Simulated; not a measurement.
BSiH₂SO (charge −1): single-point calculation

BSiH₂SO, charge −1, SMILES [SiH2-]B1OS1, computed with RKS B3LYP-D4/def2-TZVPPD.

The geometry is a minimum found at another level. The geometry comes from this level: PBE0-D4/def2-TZVPD.

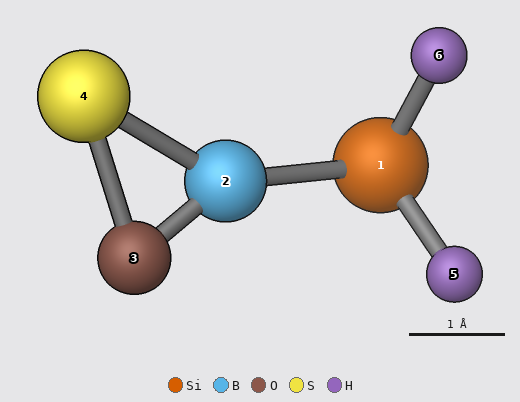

*The structure (ball-and-stick view, seen at a tilt; atoms are numbered from 1 in the order of the input).*

Bond lengths as drawn: B–O 1.34 Å, B–S 1.88 Å, B–Si 1.98 Å, H–Si 1.52 to 1.53 Å and O–S 1.80 Å.

**Input**
```yaml
crystal:
  periodic: [false, false, false]
  atoms:
    - {symbol: Si, position_ang: [-1.107038, 0.738465, -0.435822]}
    - {symbol: B, position_ang: [0.299781, -0.585487, -0.005448]}
    - {symbol: O, position_ang: [1.296848, -1.354275, -0.465907]}
    - {symbol: S, position_ang: [0.837977, -1.947386, 1.167292]}
    - {symbol: H, position_ang: [-0.212187, 1.724495, -1.183785]}
    - {symbol: H, position_ang: [-1.115371, 1.424178, 0.923670]}
basis:
  gaussian: {orbitals: "def2-TZVPPD.json"}
total_charge: -1
hamiltonian: {xc: {name: B3LYP}, dispersion: d4}
```

Launched with:
```bash
dft run in.yaml --threads 2 --pin off --events-out ev --progress --plain --max-ram 4352MiB
```

**The program's output**
```
Functional definition: B3LYP
  name "B3LYP"
  cite "Stephens, Devlin, Chabalowski & Frisch, J. Phys. Chem. 98, 11623 (1994) doi:10.1021/j100096a001"
  cite "Becke, Phys. Rev. A 38, 3098 (1988) doi:10.1103/PhysRevA.38.3098"
  cite "Lee, Yang & Parr, Phys. Rev. B 37, 785 (1988) doi:10.1103/PhysRevB.37.785"
  cite "Vosko, Wilk & Nusair, Can. J. Phys. 58, 1200 (1980) doi:10.1139/p80-159"
  parameter a0 = 0.2
  parameter ax = 0.72
  parameter ac = 0.81
  exchange = (1 - a0 - ax)*slater_x + ax*b88_x + a0*exact_x
  correlation = (1 - ac)*vwn_rpa_c + ac*lyp_c
1126 factors; their error is unknown
mean field evaluation 1: about -21470.7263 eV, gradient 2.1e1 eV
mean field evaluation 2: about -21467.7928 eV, gradient 3.4e1 eV
mean field evaluation 4: about -21472.2704 eV, gradient 1.8e0 eV
mean field evaluation 8: about -21472.2767 eV, gradient 1.1e-1 eV
mean field evaluation 16: about -21472.3125 eV, gradient 1.9e-4 eV
mean field -21472.31254486 eV, -789.0929315673 hartree, gradient 4.8e-5 eV, S^2 0.000000; 0 other end points of the search recorded, 0 dependent functions left out
reference -21472.31281627 eV, -789.0929415415 hartree; 23, 23 occupied and 187, 187 virtual orbitals, 1126 factors
Total energy: -21472.59611078 eV, -789.1033524227 hartree
```

**Results in brief**

```json
{"quantity": "outcome", "value": "converged"}
{"quantity": "total energy", "value": "−21472.5961 eV"}
{"quantity": "mean-field energy", "value": "−21472.3128 eV"}
{"quantity": "dispersion energy", "value": "−0.2833 eV"}
{"quantity": "SCF solution under orbital rotations", "value": "stable"}
{"quantity": "hardware", "value": "2 threads of Arm Neoverse V1, 23 GiB of memory available, shared host"}
{"quantity": "wall time", "value": "4.8 s (CPU time 9.2 s)"}
{"quantity": "peak memory", "value": "0.37 GiB"}
```
